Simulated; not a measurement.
## Run report: Ni$_{3}$Si, single-point calculation

- system: Ni$_{3}$Si (8 atoms in the cell)
- method: DFT PBE, scalar-relativistic, plane waves, PAW, no spin polarisation

The structure derives from an entry of the Crystallography Open Database. It belongs to a series of runs on one base structure; here: bulk in the cell of the (1 1 0) plane.

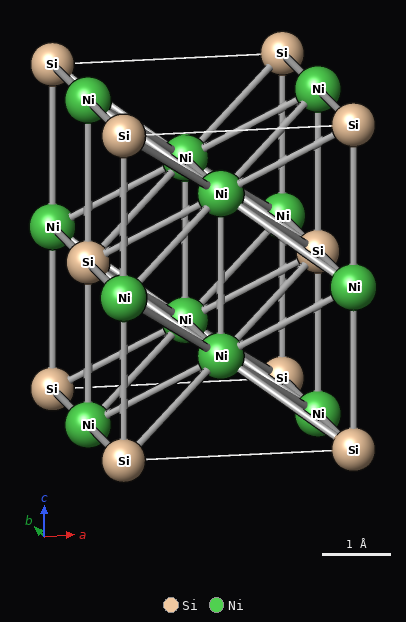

Figure 1. The input geometry (ball-and-stick view of the cell of the calculation, seen slightly off an axis). An atom can appear more than once, as a periodic image. Near neighbours in the periodic cell (some may lie outside the picture): Si has 12 Ni at 2.48 Å; Ni has 8 Ni at 2.48 Å and 4 Si at 2.48 Å.

Input:
```yaml
crystal:
  lattice:
    - [3.5062675425, 0.0, 0.0]
    - [0.0, 4.9586111119, 0.0]
    - [0.0, 0.0, 4.9586111119]
  atoms:
    - { symbol: Si, position: [0.0, 0.0, 0.0] }
    - { symbol: Si, position: [0.0, 0.5, 0.5] }
    - { symbol: Ni, position: [0.5, 0.25, 0.25] }
    - { symbol: Ni, position: [0.5, 0.75, 0.75] }
    - { symbol: Ni, position: [0.5, 0.75, 0.25] }
    - { symbol: Ni, position: [0.5, 0.25, 0.75] }
    - { symbol: Ni, position: [0.0, 0.5, 0.0] }
    - { symbol: Ni, position: [0.0, 0.0, 0.5] }
basis:
  ecutwfc: 420
kpoints:
  mp_grid: { grid: [10, 8, 8] }
hamiltonian:
  xc: pbe
scf:
  occupations: { method: gaussian, width: 0.1 }
output:
  forces: true
  stress: true
  eigenvalues: true
```

Run on 4 threads of Intel Xeon (Granite Rapids), 32 GiB of memory available, shared host.

Launched with:
```bash
dft run input.yaml --threads 4 --pin off --max-ram 11264MiB --backend cpu --events-out ev --progress --plain --runs-dir out
```

What the program printed:
```
Engine: dft, x86_64-unknown-linux-gnu
Pseudopotentials: kind: paw
Pseudopotential: Si, paw, valence charge 4, recommended cutoff 420 eV (normal), Si.paw
Pseudopotential: Ni, paw, valence charge 18, recommended cutoff 420 eV (normal), Ni.paw
Functional definition: PBE
  parameter kappa = 0.804
  parameter beta = 0.06672455060314922
  exchange = pbe_x(kappa = kappa, mu = beta*pi^2/3)
  correlation = pbe_c(beta = beta)
Crystal: 8 atoms, lattice volume = 86.211 Å³
Basis set: ecut = 420 eV, 1687 PW (Γ), exchange–correlation on 48×72×72 points (8 copies of the dense FFT grid, shifted against one another)
Bands: 70, of which v1, the nominal top of the filled ones, is band 58 counted from 1 (57 counted from 0)
Symmetry: 32 space group operations
Space group: Pm-3m (ITA 221), of the structure as read, at distance tolerance 4.4e-5 Å
k-points: 90 of 640
Non-local potential: Si, projectors of the file, l = 0: 2, l = 1: 2, l = 2: 2
Non-local potential: Ni, projectors of the file, l = 0: 3, l = 1: 2, l = 2: 3, l = 3: 1
PAW form: soft (Blöchl's): semilocal exchange-correlation on the pseudo side does not see the compensation charge
PAW one-centre angular grid: Si, 110 points (default); XC on 64 Gauss nodes
PAW one-centre angular grid: Ni, 590 points (default); XC on 64 Gauss nodes
Initial density: superposition of atomic densities (neutral atoms: chi_scale 0, normalization atom), corrected by the library's trained network
Initial wavefunctions: pseudopotential atomic-orbital guess
Functional: x = pbe(κ = 0.804, μ = 0.2195149727645171), c = pbe(β = 0.06672455060314922)
SCF iter   1: F=—  HF=-36313.613605 eV  |F-HF|=—  |Δ(HF+E_count)|=         —  Δρ=3.27e-3  dr2=9.03e-3  ethr=1.77e-3  ⟨swp⟩=5.0  Hψ=21623  notcnv=0  defer=26
preconditioner: auto → Kerker (q_TF=auto, 2.867 Å⁻¹)  [metal: Δε(μ)=0.016 eV  Ē_g=7.342 eV  σ=0.100 eV  W_gap=0.09  n_scr=38 (ndim 8)  ℏωp=33.0 eV  f_vac=0.000  D(μ)=4.15/eV (n_scr^D=38)]
SCF iter   2: F=—  HF=-36313.612481 eV  |F-HF|=—  |Δ(HF+E_count)|=   1.12e-3  Δρ=1.91e-3  dr2=3.56e-3  ethr=7.79e-6  ⟨swp⟩=2.0  Hψ=10743  notcnv=0  defer=60
SCF iter   3: F=—  HF=-36313.611810 eV  |F-HF|=—  |Δ(HF+E_count)|=   6.71e-4  Δρ=8.49e-4  dr2=5.95e-4  ethr=3.07e-6  ⟨swp⟩=2.1  Hψ=8545  notcnv=0  defer=60
SCF iter   4: F=—  HF=-36313.611700 eV  |F-HF|=—  |Δ(HF+E_count)|=   1.10e-4  Δρ=2.87e-4  dr2=9.13e-5  ethr=5.13e-7  ⟨swp⟩=2.4  Hψ=8339  notcnv=0  defer=60
SCF iter   5: F=—  HF=-36313.611694 eV  |F-HF|=—  |Δ(HF+E_count)|=   6.43e-6  Δρ=1.03e-4  dr2=8.42e-6  ethr=7.87e-8  ⟨swp⟩=2.0  Hψ=8083  notcnv=0  defer=60
SCF iter   6: F=—  HF=-36313.611692 eV  |F-HF|=—  |Δ(HF+E_count)|=   1.33e-6  Δρ=1.55e-5  dr2=1.78e-7  ethr=7.26e-9  ⟨swp⟩=2.0  Hψ=8540  notcnv=0  defer=60
SCF iter   7: F=—  HF=-36313.611692 eV  |F-HF|=—  |Δ(HF+E_count)|=   1.14e-8  Δρ=1.36e-5  dr2=1.17e-7  ethr=8.62e-11  ⟨swp⟩=8.5  Hψ=28039  notcnv=0
SCF iter   8: F=-36313.611692 eV  HF=-36313.611692 eV  |F-HF|=1.08e-8  |Δ(HF+E_count)|=   1.86e-8  Δρ=3.75e-6  dr2=7.67e-9  ethr=8.62e-11  ⟨swp⟩=3.4  Hψ=17463  notcnv=0
SCF 1 converged in 8 iterations: F = -36313.611692 eV  dr2 = 7.67e-9
  greatest PAW one-centre occupation: 1.001 electrons in one spin orbital (limit 2), on the Ni atom at site 7 (counted from 0), in its partial waves of l = 1
SCF converged after 8 iterations
Free energy (F): -36313.611692 eV
Harris-Foulkes:  -36313.611692 eV  (|F-HF|=1.08e-8)
Internal energy: -36313.590572 eV  (E = F + TS)
E sigma→0 (E₀):  -36313.601132 eV
Entropy (-TS):   -0.021120 eV (-2.640 meV/atom)
Fermi energy:    17.509303 eV
--- Per-component energies (eV) ---
  E_band       = -1689.725054
  E_kinetic    = 1791.691588
  E_local      = -23255.434022  (includes V_loc(G=0)·N_el)
  E_nonlocal   = 3863.682319
  E_hartree    = 9917.171640
  E_xc         = -626.346928
  E_vxc        = -759.497708  (∫ρ·V_xc dr)
  E_paw        = -10807.741601  (= ΣΔE_a)
  E_vpaw       = -3164.529134  (= ΣTr[D̂ρ^β])
  E_aug_tail   = 0.003108  (compensation charges beyond the density's cutoff)
  E_ewald      = -17196.616676
  E_smearing   = -0.021120  (= −TS)
  E_closure    = 0.000000  (closes the sum)
  Σ components = -36313.611692   (vs F -36313.611692, Δ=0.00e0)
--- Forces (eV/Å), atoms counted from 1 ---
  atom   1  Si     0.00000000    -0.00000000    -0.00000000
  atom   2  Si     0.00000000    -0.00000000     0.00000000
  atom   3  Ni     0.00000000     0.00000000     0.00000000
  atom   4  Ni     0.00000000    -0.00000000    -0.00000000
  atom   5  Ni     0.00000000     0.00000000     0.00000000
  atom   6  Ni     0.00000000     0.00000000     0.00000000
  atom   7  Ni     0.00000000     0.00000000     0.00000000
  atom   8  Ni     0.00000000     0.00000000    -0.00000000
  max |Σ_I F_I| component: 3.25e-27 eV/Å
--- Stress (GPa, compression-positive) ---
        0.006568      -0.000000       0.000000
       -0.000000       0.005355       0.000000
        0.000000       0.000000       0.005355
  P = ⅓ Tr σ = 0.0058 GPa (0.058 kbar)
--- Band table (eV; the first three rows and the last of 90) ---
  k-point 0: bands = ["-85.6789", "-85.6552", "-85.6552", "-85.6544", "-85.6434", "-85.6428", "-46.1753", "-46.1510", "-46.1508", "-46.1508", "-46.1076", "-46.1076", "-46.1065", "-46.1065", "-46.0947", "-46.0943", "-46.0943", "-46.0408", "-46.0338", "-45.9646", "-45.9329", "-45.9329", "-45.9318", "-45.9010", "5.5184", "9.0678", "11.3379", "11.3379", "12.5790", "13.4201", "13.4202", "13.4954", "13.7959", "13.9450", "13.9452", "13.9452", "14.6658", "14.7812", "14.7812", "15.3933", "15.3933", "15.9554", "15.9554", "15.9556", "15.9678", "16.0601", "16.0632", "16.0632", "16.4002", "16.4908", "16.5576", "16.5662", "16.5662", "16.5662", "16.8837", "16.8843", "17.2185", "17.5444", "17.5448", "17.5448", "18.1598", "18.1598", "22.2993", "23.0896", "23.7963", "23.8006", "23.8006", "25.1322", "25.1322", "28.0079"]
  k-point 1: bands = ["-85.6783", "-85.6584", "-85.6548", "-85.6517", "-85.6439", "-85.6430", "-46.1728", "-46.1506", "-46.1495", "-46.1477", "-46.1089", "-46.1086", "-46.1082", "-46.1061", "-46.0958", "-46.0951", "-46.0933", "-46.0432", "-46.0297", "-45.9630", "-45.9369", "-45.9328", "-45.9322", "-45.9028", "5.6101", "8.8504", "11.3560", "11.4089", "12.6028", "13.3353", "13.4331", "13.5117", "13.8755", "13.9258", "13.9372", "13.9840", "14.6475", "14.7104", "14.8109", "15.2946", "15.4808", "15.7211", "15.7445", "15.9591", "15.9708", "15.9914", "16.1165", "16.1711", "16.3340", "16.3863", "16.5887", "16.6317", "16.6519", "16.6742", "16.8832", "16.9055", "17.1794", "17.5218", "17.6711", "17.7306", "18.1600", "18.3599", "22.5547", "22.7295", "23.7181", "23.8667", "23.9929", "25.2487", "25.2489", "27.3869"]
  k-point 2: bands = ["-85.6765", "-85.6623", "-85.6535", "-85.6491", "-85.6452", "-85.6434", "-46.1663", "-46.1502", "-46.1453", "-46.1393", "-46.1142", "-46.1116", "-46.1101", "-46.1048", "-46.1002", "-46.0964", "-46.0899", "-46.0504", "-46.0186", "-45.9586", "-45.9481", "-45.9358", "-45.9299", "-45.9078", "5.8817", "8.2915", "11.4917", "11.6148", "12.6313", "13.0932", "13.4466", "13.5580", "13.8722", "13.9239", "13.9288", "14.0980", "14.5490", "14.6350", "14.9013", "15.0630", "15.3576", "15.4555", "15.6963", "15.8134", "15.9420", "16.0154", "16.0727", "16.2559", "16.3353", "16.3481", "16.6652", "16.6969", "16.7518", "16.7763", "16.8070", "16.9640", "17.0637", "17.4532", "17.8837", "18.1585", "18.2829", "19.0586", "21.9105", "23.0151", "23.5454", "24.2723", "24.5553", "25.4951", "25.5928", "25.7906"]
  k-point 89: bands = ["-85.6553", "-85.6553", "-85.6552", "-85.6552", "-85.6544", "-85.6544", "-46.1751", "-46.1751", "-46.1083", "-46.1083", "-46.1081", "-46.1081", "-46.1064", "-46.1064", "-46.1058", "-46.1058", "-46.0406", "-46.0406", "-46.0332", "-46.0332", "-45.9659", "-45.9659", "-45.9003", "-45.9003", "9.0678", "9.0678", "11.3380", "11.3380", "11.3380", "11.3380", "13.4956", "13.4956", "13.7957", "13.7957", "14.6662", "14.6662", "14.7815", "14.7815", "14.7816", "14.7816", "15.3925", "15.3925", "15.3925", "15.3925", "15.9674", "15.9674", "16.0593", "16.0593", "16.0631", "16.0631", "16.0639", "16.0639", "16.4005", "16.4005", "16.4904", "16.4904", "16.5581", "16.5581", "18.1601", "18.1601", "18.1603", "18.1603", "23.0897", "23.0897", "23.7963", "23.7963", "25.1320", "25.1320", "25.1321", "25.1321"]
```

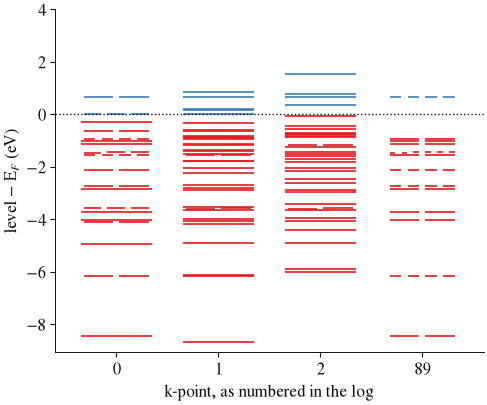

Figure 2. Kohn–Sham levels near the Fermi level (dotted) at the few k-points that the log prints; levels within 0.02 eV of each other stand side by side. The system is metallic on the full mesh.

Key numbers:

```tsv
quantity	value
outcome	converged
space group (tolerance 0.01 Å)	Pm-3m (221)
electrons treated	116
free energy	−36313.6117 eV
Fermi energy	17.509 eV
gap on the k-point mesh	none (metallic)
pressure	0.01 GPa
largest force (length of the vector)	under 0.001 eV/Å
wall time	3.9 s (CPU time 15 s)
peak memory	0.77 GiB
```

Remarks:

The run has no spin polarisation, so a magnetic state may lie lower.
